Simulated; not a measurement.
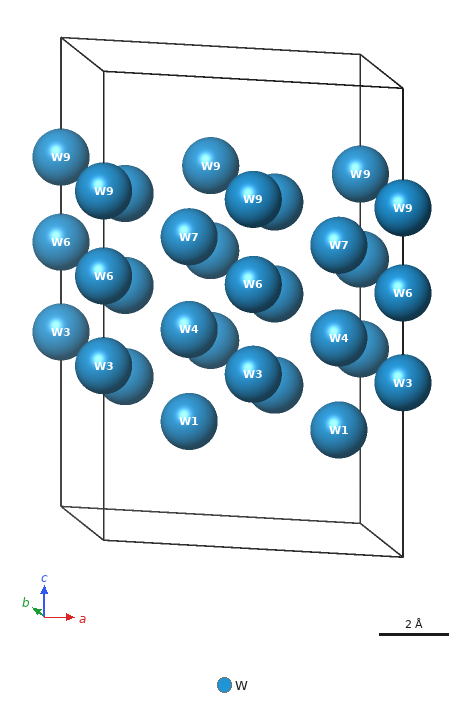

*The structure (spheres-only view of the 2 × 1 repeat of the cell, with the vacuum cut short, seen slightly off an axis; atoms are numbered from 1 in the order of the input).*

Single-point calculation of W

- system: W (slab, 9 atoms in the cell)
- method: DFT PBE, scalar-relativistic, plane waves, PAW, no spin polarisation

The structure derives from an entry of the Crystallography Open Database. It belongs to a series of runs on one base structure; here: the slab alone at its places under the adsorbate. Figures and captions count atoms from 1; the log counts them from 0 in places.

**Input file**
```yaml
crystal:
  lattice:
    - [4.51784665, 0.0, 0.0]
    - [-2.25892332, 3.91256997, 0.0]
    - [0.0, 0.0, 27.1176125736]
  atoms:
    - { symbol: W, position: [0.6666666663, 0.3333333329, 0.3134494225] }
    - { symbol: W, position: [0.3333333329, 0.6666666666, 0.3474569013] }
    - { symbol: W, position: [0.0, 0.0, 0.3814643707] }
    - { symbol: W, position: [0.6666666663, 0.3333333329, 0.4154718496] }
    - { symbol: W, position: [0.3333333329, 0.6666666666, 0.4486656801] }
    - { symbol: W, position: [0.0, 0.0, 0.4810557742] }
    - { symbol: W, position: [0.6666666663, 0.3333333329, 0.5182917934] }
    - { symbol: W, position: [0.3333333329, 0.6666666666, 0.5506022655] }
    - { symbol: W, position: [0.0, 0.0, 0.5753813022] }
basis:
  ecutwfc: 420.0
  fft_grid_basis: typed
kpoints:
  mp_grid: { grid: [9, 9, 1] }
hamiltonian:
  xc: pbe
  pseudopotentials: { kind: paw }
scf:
  occupations: { method: gaussian, width: 0.1 }
output:
  forces: true
  eigenvalues: true
  write_density: true
  volumetric_format: npy
efield:
  axis: 3
  dipole_correction: true
  ramp_width: 0.04
```

Hardware: 2 threads of Intel Xeon @ 2.50GHz (Skylake/Cascade Lake), 64 GiB of memory available, shared host.

Launched with:
```bash
dft run input.yaml --threads 2 --pin off --max-ram 4423MiB --backend cpu --events-out ev --progress --plain --runs-dir out
```

**Log**
```
Engine: dft, x86_64-unknown-linux-gnu
Pseudopotentials: kind: paw
Pseudopotential: W, paw, valence charge 14, recommended cutoff 420 eV (normal), W.paw
Functional definition: PBE
  parameter kappa = 0.804
  parameter beta = 0.06672455060314922
  exchange = pbe_x(kappa = kappa, mu = beta*pi^2/3)
  correlation = pbe_c(beta = beta)
Crystal: 9 atoms, lattice volume = 479.342 Å³
Basis set: ecut = 420 eV, 9349 PW (Γ), exchange–correlation on 64×64×384 points (8 copies of the dense FFT grid, shifted against one another)
Bands: 76, of which v1, the nominal top of the filled ones, is band 63 counted from 1 (62 counted from 0)
Symmetry: 6 space group operations
Space group: P3m1 (ITA 156), of the structure as read, at distance tolerance 7.8e-5 Å
k-points: 12 of 81 (time reversal used)
Non-local potential: W, projectors of the file, l = 0: 3, l = 1: 2, l = 2: 2, l = 3: 1
PAW form: soft (Blöchl's): semilocal exchange-correlation on the pseudo side does not see the compensation charge
PAW one-centre angular grid: W, 590 points (default); XC on 64 Gauss nodes
Initial density: superposition of atomic densities (neutral atoms: chi_scale 0, normalization atom), corrected by the library's trained network
Initial wavefunctions: pseudopotential atomic-orbital guess
Functional: x = pbe(κ = 0.804, μ = 0.2195149727645171), c = pbe(β = 0.06672455060314922)
SCF iter   1: F=—  HF=-93454.885593 eV  |F-HF|=—  |Δ(HF+E_count)|=         —  Δρ=6.09e-3  dr2=1.30e0  ethr=1.77e-3  p=-0.018 e·Å  D=-6.62e-3 V/Å  ΔV_dip=0.18 eV  dr2_dipole=1.51e-1  V_vac-E_F(+/−)=4.47/4.29 eV  ⟨swp⟩=9.5  Hψ=4469  notcnv=0
efield: sawtooth ramp at fractional position 0.9244 (placed from the atoms, in the widest stretch of the axis that holds none; the zero of the levels goes with the place), width 0.0400; the density the first Hamiltonian is built on has a dipole p = -0.018 e·Å; the dipole correction subtracts the counter field D = -6.62e-3 V/Å, which shifts the + side's vacuum level by +0.18 eV against the − side's; the planar-averaged density in the ramp window peaks in size at 4.2e-6 e/Å³
preconditioner: auto → LDOS  [metal: Δε(μ)=0.029 eV  Ē_g=4.322 eV  σ=0.100 eV  W_gap=0.16  n_scr=96 (ndim 8)  ℏωp=12.5 eV  f_vac=0.612  D(μ)=6.37/eV (n_scr^D=12)  β→1.0]
SCF iter   2: F=—  HF=-93454.901815 eV  |F-HF|=—  |Δ(HF+E_count)|=   1.62e-2  Δρ=6.21e-3  dr2=7.80e-1  ethr=1.03e-3  p=-0.013 e·Å  D=-4.77e-3 V/Å  ΔV_dip=0.13 eV  dr2_dipole=2.61e-3  V_vac-E_F(+/−)=4.07/3.94 eV  ⟨swp⟩=2.8  Hψ=1387  notcnv=0  defer=58
SCF iter   3: F=—  HF=-93454.838901 eV  |F-HF|=—  |Δ(HF+E_count)|=   6.29e-2  Δρ=1.02e-3  dr2=1.56e-2  ethr=6.19e-4  p=-0.021 e·Å  D=-7.94e-3 V/Å  ΔV_dip=0.22 eV  dr2_dipole=1.64e-3  V_vac-E_F(+/−)=4.21/3.99 eV  ⟨swp⟩=2.0  Hψ=1239  notcnv=0  defer=58
SCF iter   4: F=—  HF=-93454.839032 eV  |F-HF|=—  |Δ(HF+E_count)|=   1.32e-4  Δρ=5.85e-4  dr2=4.89e-3  ethr=1.24e-5  p=-0.022 e·Å  D=-8.26e-3 V/Å  ΔV_dip=0.22 eV  dr2_dipole=1.89e-4  V_vac-E_F(+/−)=4.18/3.95 eV  ⟨swp⟩=2.8  Hψ=1323  notcnv=0  defer=58
SCF iter   5: F=—  HF=-93454.838704 eV  |F-HF|=—  |Δ(HF+E_count)|=   3.28e-4  Δρ=1.46e-4  dr2=1.76e-4  ethr=3.88e-6  p=-0.023 e·Å  D=-8.58e-3 V/Å  ΔV_dip=0.23 eV  dr2_dipole=1.61e-5  V_vac-E_F(+/−)=4.17/3.94 eV  ⟨swp⟩=2.1  Hψ=1167  notcnv=0  defer=58
SCF iter   6: F=—  HF=-93454.838768 eV  |F-HF|=—  |Δ(HF+E_count)|=   6.37e-5  Δρ=6.52e-5  dr2=4.01e-5  ethr=1.40e-7  p=-0.024 e·Å  D=-8.91e-3 V/Å  ΔV_dip=0.24 eV  dr2_dipole=5.49e-7  V_vac-E_F(+/−)=4.17/3.93 eV  ⟨swp⟩=3.1  Hψ=1377  notcnv=0  defer=58
SCF iter   7: F=—  HF=-93454.839544 eV  |F-HF|=—  |Δ(HF+E_count)|=   7.76e-4  Δρ=2.42e-5  dr2=6.99e-6  ethr=3.18e-8  p=-0.024 e·Å  D=-9.04e-3 V/Å  ΔV_dip=0.25 eV  dr2_dipole=4.87e-10  V_vac-E_F(+/−)=4.17/3.93 eV  ⟨swp⟩=2.0  Hψ=1182  notcnv=0  defer=48
SCF iter   8: F=—  HF=-93454.839545 eV  |F-HF|=—  |Δ(HF+E_count)|=   8.18e-7  Δρ=1.15e-5  dr2=1.74e-6  ethr=5.55e-9  p=-0.024 e·Å  D=-9.12e-3 V/Å  ΔV_dip=0.25 eV  dr2_dipole=9.53e-8  V_vac-E_F(+/−)=4.17/3.92 eV  ⟨swp⟩=2.2  Hψ=1180  notcnv=0  defer=48
SCF iter   9: F=—  HF=-93454.839545 eV  |F-HF|=—  |Δ(HF+E_count)|=   4.18e-7  Δρ=4.89e-6  dr2=3.80e-7  ethr=1.38e-9  p=-0.024 e·Å  D=-9.16e-3 V/Å  ΔV_dip=0.25 eV  dr2_dipole=3.28e-9  V_vac-E_F(+/−)=4.17/3.92 eV  ⟨swp⟩=2.5  Hψ=1253  notcnv=0  defer=48
SCF iter  10: F=-93454.839545 eV  HF=-93454.839545 eV  |F-HF|=4.44e-8  |Δ(HF+E_count)|=   3.07e-8  Δρ=1.73e-6  dr2=2.16e-8  ethr=7.94e-11  p=-0.024 e·Å  D=-9.17e-3 V/Å  ΔV_dip=0.25 eV  dr2_dipole=1.15e-9  V_vac-E_F(+/−)=4.17/3.92 eV  ⟨swp⟩=15.7  Hψ=4343  notcnv=0
SCF 1 converged in 10 iterations: F = -93454.839545 eV  dr2 = 2.16e-8
  greatest PAW one-centre occupation: 1.000 electrons in one spin orbital (limit 2), on the W atom at site 1 (counted from 0), in its partial waves of l = 0
```

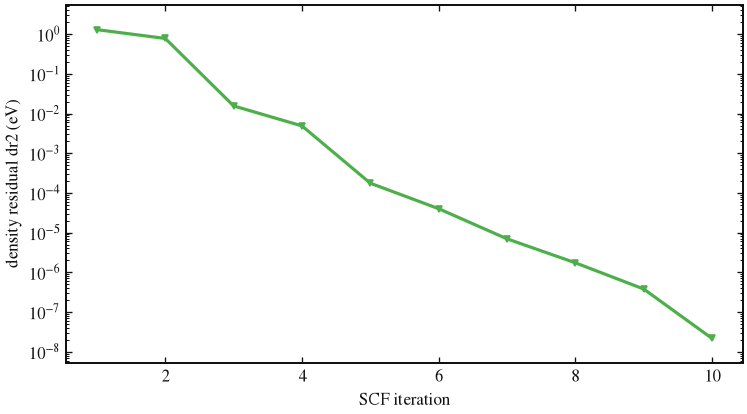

*Convergence of the self-consistent field: density residual dr2 against the SCF iteration.*

The residual falls at every step.

```
SCF converged after 10 iterations
Free energy (F): -93454.839545 eV
Harris-Foulkes:  -93454.839545 eV  (|F-HF|=4.44e-8)
Internal energy: -93454.807266 eV  (E = F + TS)
E sigma→0 (E₀):  -93454.823405 eV
Entropy (-TS):   -0.032280 eV (-3.587 meV/atom)
Fermi energy:    3.895878 eV
Dipole field:    D = -0.009202 V/Å  (p = -0.024377 e·Å, saw-weighted, corrected)
Work function:   Φ+ = 4.1721 eV   Φ− = 3.9226 eV
Levels:          The Fermi level and band energies are counted from a zero that moves with the ramp; work functions are not
--- Per-component energies (eV) ---
  E_band       = -3051.036870
  E_kinetic    = 4022.549054
  E_local      = -184934.013185  (includes V_loc(G=0)·N_el)
  E_nonlocal   = 12.379748
  E_hartree    = 90550.579746
  E_xc         = -2387.364171
  E_vxc        = -2129.147042  (∫ρ·V_xc dr)
  E_paw        = -77062.188877  (= ΣΔE_a)
  E_vpaw       = -1124.063931  (= ΣTr[D̂ρ^β])
  E_aug_tail   = -0.000559  (compensation charges beyond the density's cutoff)
  E_efield     = 0.000112  (sawtooth field / dipole correction)
  E_vefield    = 0.112375  (∫n·V_field dr)
  E_ewald      = 76343.250867
  E_smearing   = -0.032280  (= −TS)
  E_closure    = 0.000000  (closes the sum)
  Σ components = -93454.839545   (vs F -93454.839545, Δ=0.00e0)
--- Forces (eV/Å), atoms counted from 1 ---
  atom   1  W      0.00000000    -0.00000000     2.66473595
  atom   2  W     -0.00000000    -0.00000000    -0.17072751
  atom   3  W     -0.00000000     0.00000000    -1.41093813
  atom   4  W     -0.00000000     0.00000000    -1.67086652
  atom   5  W      0.00000000     0.00000000     0.25484542
  atom   6  W      0.00000000    -0.00000000     1.20620306
  atom   7  W      0.00000000     0.00000000     0.90650282
  atom   8  W     -0.00000000     0.00000000    -1.52348758
  atom   9  W     -0.00000000    -0.00000000    -0.25631541
  max |Σ_I F_I| component: 4.79e-5 eV/Å
--- Band table (eV; the first three rows and the last of 12) ---
  k-point 0: bands = ["-70.1833", "-70.1442", "-70.1270", "-70.0689", "-69.9992", "-69.9419", "-69.8545", "-69.7487", "-69.6693", "-34.7728", "-34.6757", "-34.6757", "-34.6393", "-34.6300", "-34.6300", "-34.5768", "-34.5353", "-34.5353", "-34.4068", "-34.3476", "-34.3476", "-34.3270", "-34.2747", "-34.2747", "-34.1154", "-34.1154", "-34.0817", "-33.9893", "-33.8947", "-33.8947", "-33.8515", "-33.7954", "-33.7332", "-33.7332", "-33.5890", "-33.5890", "-4.8563", "-3.0981", "-1.2323", "-1.2323", "-1.0625", "0.0168", "0.0168", "0.3136", "0.6353", "0.8543", "0.8543", "0.9808", "0.9808", "0.9817", "1.2576", "1.2576", "1.8689", "1.8689", "1.8950", "2.2574", "2.2574", "2.7629", "2.7629", "2.9160", "2.9233", "2.9233", "3.3025", "4.0577", "4.3843", "5.3756", "5.3756", "5.4554", "5.4554", "6.1207", "6.1207", "6.2118", "6.2118", "6.5896", "6.6628", "6.6628"]
  k-point 1: bands = ["-70.1800", "-70.1433", "-70.1270", "-70.0688", "-70.0008", "-69.9433", "-69.8533", "-69.7495", "-69.6711", "-34.7880", "-34.7442", "-34.7237", "-34.6534", "-34.6106", "-34.6091", "-34.5695", "-34.5209", "-34.5050", "-34.4177", "-34.3408", "-34.3360", "-34.3087", "-34.2615", "-34.2483", "-34.1081", "-34.1074", "-34.0671", "-33.9945", "-33.8978", "-33.8942", "-33.8460", "-33.8036", "-33.7460", "-33.7318", "-33.6098", "-33.5870", "-4.6726", "-2.9644", "-1.1447", "-1.1238", "-1.0886", "-0.1598", "0.1003", "0.1665", "0.3319", "0.7032", "0.7185", "0.7665", "1.1281", "1.1298", "1.2521", "1.6999", "1.7934", "1.9230", "2.0778", "2.2322", "2.2872", "2.6580", "2.8140", "2.9940", "3.0149", "3.2329", "3.3736", "4.1286", "4.4352", "5.2093", "5.2191", "5.3509", "5.3940", "5.7908", "5.9049", "6.2778", "6.3875", "6.5181", "6.5967", "6.5992"]
  k-point 2: bands = ["-70.1712", "-70.1411", "-70.1271", "-70.0687", "-70.0049", "-69.9469", "-69.8500", "-69.7518", "-69.6760", "-34.8337", "-34.8279", "-34.7471", "-34.6893", "-34.6448", "-34.6363", "-34.5247", "-34.4900", "-34.4540", "-34.3942", "-34.3655", "-34.3075", "-34.2608", "-34.2270", "-34.1837", "-34.1153", "-34.0871", "-34.0500", "-33.9857", "-33.9215", "-33.8938", "-33.8384", "-33.8172", "-33.7650", "-33.7282", "-33.6566", "-33.5819", "-4.1460", "-2.5918", "-1.1665", "-0.8897", "-0.8077", "-0.5870", "-0.1391", "-0.0941", "0.3406", "0.3809", "0.6161", "0.9102", "1.0503", "1.2050", "1.3177", "1.7729", "1.9592", "1.9801", "2.1354", "2.3285", "2.3949", "2.5995", "2.9330", "3.2672", "3.3119", "3.5304", "3.6594", "4.3000", "4.5991", "4.7395", "4.7756", "5.0939", "5.1480", "5.4776", "5.5604", "5.9257", "5.9711", "6.3050", "6.4771", "6.5531"]
  k-point 11: bands = ["-70.1421", "-70.1415", "-70.1263", "-70.0688", "-70.0171", "-69.9558", "-69.8409", "-69.7573", "-69.6889", "-34.9205", "-34.8156", "-34.8063", "-34.7214", "-34.7073", "-34.6962", "-34.5012", "-34.4843", "-34.3997", "-34.3932", "-34.3764", "-34.2452", "-34.2313", "-34.2097", "-34.1111", "-34.0967", "-34.0651", "-34.0349", "-34.0082", "-33.9062", "-33.8551", "-33.8396", "-33.8040", "-33.7608", "-33.7372", "-33.7148", "-33.5753", "-1.7674", "-1.7425", "-1.7156", "-1.1116", "-0.9100", "-0.6260", "-0.3586", "0.0733", "0.0869", "0.8546", "1.0990", "1.3058", "1.3784", "1.4378", "1.4657", "1.6678", "1.7134", "1.8387", "2.0656", "2.1089", "2.1612", "2.8164", "2.9673", "2.9955", "3.0010", "3.3369", "3.3925", "3.9879", "4.4646", "4.4742", "4.5304", "4.7107", "4.7330", "5.0669", "5.0688", "5.1505", "5.4748", "5.8124", "5.8969", "6.3586"]
```

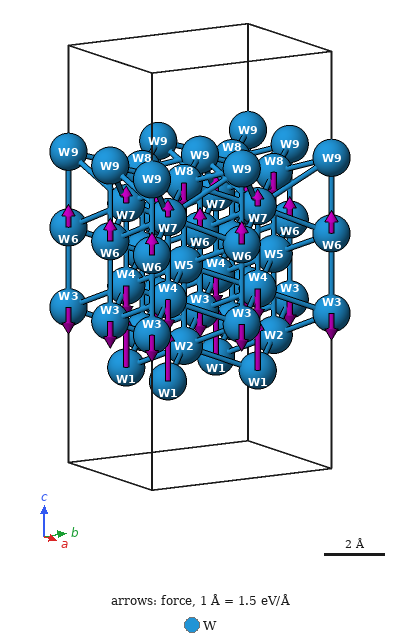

*Forces on the atoms as pink arrows (ball-and-stick view of the 2 × 2 repeat of the cell, with the vacuum cut short, seen slightly off an axis; atoms are numbered from 1 in the order of the input); the smallest are left out.*

The largest act on W1 (2.66 eV/Å); W4 (1.67 eV/Å); W8 (1.52 eV/Å); W3 (1.41 eV/Å), among others. The geometry is not a stationary point of this energy.

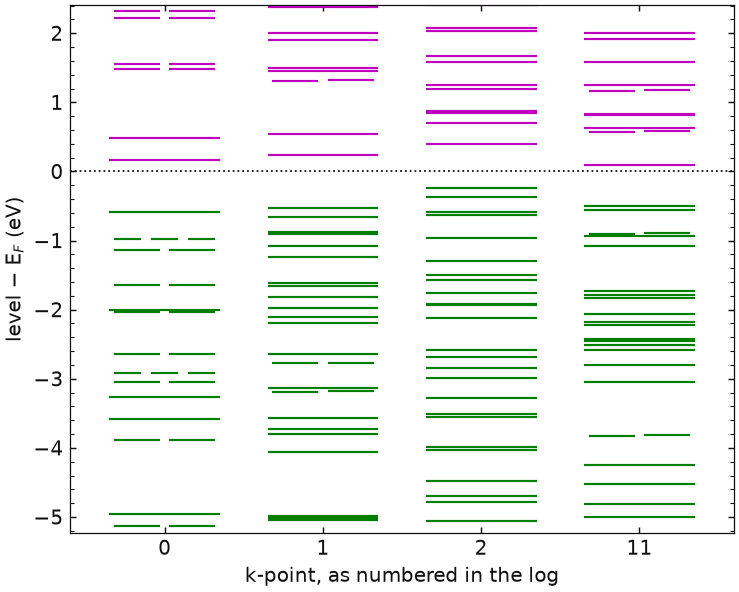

*Kohn–Sham levels near the Fermi level (dotted) at the few k-points that the log prints; levels within 0.02 eV of each other stand side by side.*

The system is metallic on the full mesh.

**Key numbers**

```json
{"quantity": "outcome", "value": "converged"}
{"quantity": "electrons treated", "value": "126"}
{"quantity": "free energy", "value": "−93454.8395 eV"}
{"quantity": "work function, top face", "value": "4.17 eV"}
{"quantity": "work function, bottom face", "value": "3.92 eV"}
{"quantity": "Fermi energy", "value": "3.896 eV"}
{"quantity": "gap on the k-point mesh", "value": "none (metallic)"}
{"quantity": "work function (upper face)", "value": "4.17 eV"}
{"quantity": "largest force (length of the vector)", "value": "2.665 eV/Å"}
{"quantity": "wall time", "value": "22 s (CPU time 43 s)"}
{"quantity": "peak memory", "value": "0.92 GiB"}
```

Spin–orbit coupling is left out, which matters for W.
